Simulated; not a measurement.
# Neighbours in AlAu, shell by shell

AlAu (space group Pm3̄m, No. 221), a = 3.175 Å. This is the relaxed structure, by PBEsol.

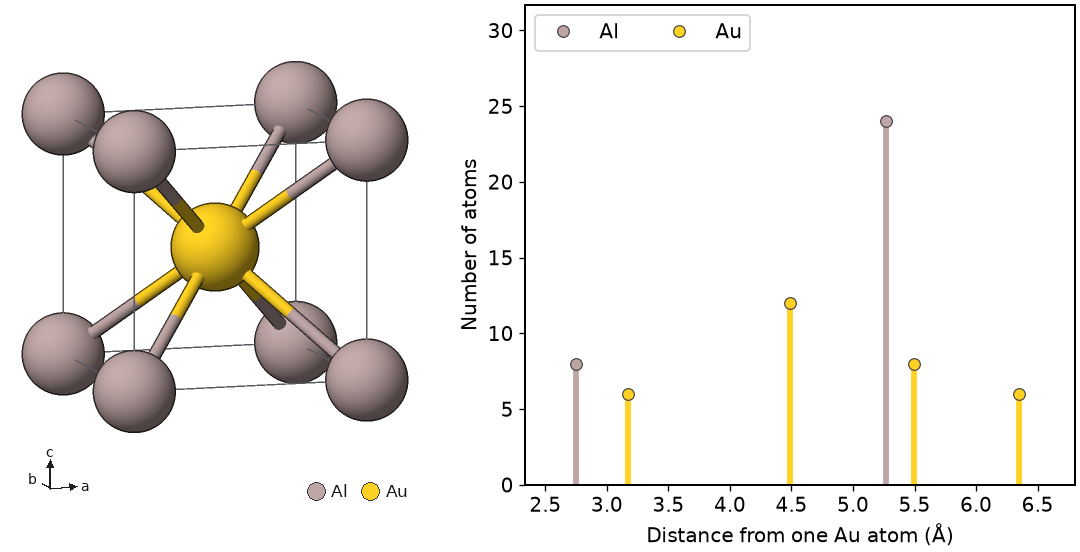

Counting outward from one Au, the atoms come in shells: 8 Al at 2.75 Å, 6 Au at 3.17 Å, 12 Au at 4.49 Å and 24 Al at 5.27 Å. These are the distances at which a pair distribution function of the crystal peaks. The nearest other Au atoms lie 3.17 Å away, 1.15 times as far as the first shell.

| distance (Å) | element | atoms |
| --- | --- | --- |
| 2.750 | Al | 8 |
| 3.175 | Au | 6 |
| 4.490 | Au | 12 |
| 5.265 | Al | 24 |
| 5.499 | Au | 8 |
| 6.350 | Au | 6 |

The run says nothing on whether this crystal structure is the stable one.

Measured cost: 3.9 s on 4 threads of Arm Neoverse V1, shared host (cell relaxation, PBEsol, AlAu, 2 atoms, k-mesh 12×12×12, cutoff 420 eV).
